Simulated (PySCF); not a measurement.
# H2CO (formaldehyde) at CISD/STO-3G

What is the vertical ionisation energy of H2CO (formaldehyde) at CISD/STO-3G? The job is set up through a Python script.

Program for the calculation: PySCF 2.14.0.

6 further runs of the same task are left out: 6 set aside as unsound or not needed.

**What was measured.**

From NIST CCCBDB, for the gas: vertical ionisation energy 10.88 eV.

How close the calculation comes is told below.

## (1) The molecule

H2CO: 4 atoms, total charge 0, spin state singlet. SMILES: `C=O`. Geometry: relaxed at PBE0-D4/def2-TZVP.

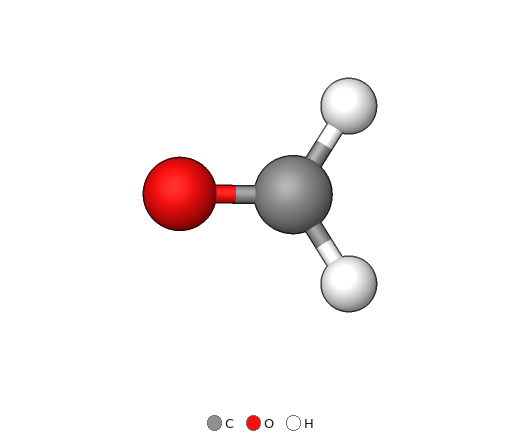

Viewed from a chosen angle; carbon grey, oxygen red, hydrogen white.

## (2) A single-point energy at CISD/STO-3G

The input, input.py:

```python
from pyscf import gto, ci

molecule = gto.M(
    atom='''
C       -0.002800      -0.002200      -0.003300
O        0.692000       0.544400       0.801300
H       -0.544800       0.559700      -0.790500
H       -0.144300      -1.101900      -0.007500
''',
    verbose=3,
    max_memory=1860,
    basis='sto-3g',
)

mf = molecule.RHF()
mf.conv_tol = 1e-10
mf.kernel()
if not mf.converged:
    mf = mf.newton().run(mf.mo_coeff, mf.mo_occ)

cisd = ci.CISD(mf, frozen=2)
cisd.kernel()
e_tot = cisd.e_tot
print('E(%s) = %.9f' % ('CISD', e_tot))
```

Launch:

```sh
OMP_NUM_THREADS=1 python input.py
```

The program printed:

```text
converged SCF energy = -112.353177641695
E(RCISD) = -112.4863192430492  E_corr = -0.1331416013543469
E(CISD) = -112.486319243
```

It took 0.56 s on 1 thread of Arm Neoverse V2, shared host; peak memory 0.12 GiB.

## (3) The doublet cation

The input, job.py:

```python
from pyscf import gto, ci

mol = gto.M(
    atom='''
C   -0.002800  -0.002200  -0.003300
O    0.692000   0.544400   0.801300
H   -0.544800   0.559700  -0.790500
H   -0.144300  -1.101900  -0.007500
''',
    max_memory=1860,
    spin=1,
    verbose=3,
    charge=1,
    basis='sto-3g',
)

mf = mol.UHF()
mf.conv_tol = 1e-10
mf.kernel()
if not mf.converged:
    mf = mf.newton().run(mf.mo_coeff, mf.mo_occ)

cisd = ci.CISD(mf, frozen=2)
cisd.kernel()
e_final = cisd.e_tot
print('Final energy', e_final)
```

Launch:

```sh
OMP_NUM_THREADS=1 python job.py
```

The program printed:

```text
converged SCF energy = -112.081109051489  <S^2> = 0.84293741  2S+1 = 2.0908729
E(UCISD) = -112.1948108801763  E_corr = -0.1137018286875015
Final energy -112.19481088017635
```

Wall time 0.56 s (1 thread of Arm Neoverse V2, shared host); peak memory 0.12 GiB.

## (4) Summary of results

Level: CISD/STO-3G, 2 core orbitals frozen.

```
                                                                  quantity          value
                                                singlet H2CO: total energy  -112.48632 Eh
                        singlet H2CO: dipole moment (Hartree–Fock density)         1.50 D
                         singlet H2CO: HOMO energy (Hartree–Fock orbitals)       -9.58 eV
                         singlet H2CO: LUMO energy (Hartree–Fock orbitals)        7.91 eV
                       singlet H2CO: HOMO–LUMO gap (Hartree–Fock orbitals)       17.49 eV
                 singlet H2CO: correlation energy (2 core orbitals frozen)     -133.1 mEh
                                              doublet cation: total energy  -112.19481 Eh
doublet cation: HOMO energy (Hartree–Fock orbitals) (highest over α and β)      -23.51 eV
 doublet cation: LUMO energy (Hartree–Fock orbitals) (lowest over α and β)       -5.27 eV
               doublet cation: correlation energy (2 core orbitals frozen)     -113.7 mEh
                         doublet cation: ⟨S²⟩ of the reference determinant          0.843
                        vertical ionisation energy (to the doublet cation)       7.932 eV
```

The vertical ionisation energy comes to 7.93 eV (183 kcal/mol). The measured vertical value is 10.88 eV (NIST CCCBDB): this level is 2.95 eV (27 %) too low. In a minimal basis such a difference can be off by several eV, whatever the method.
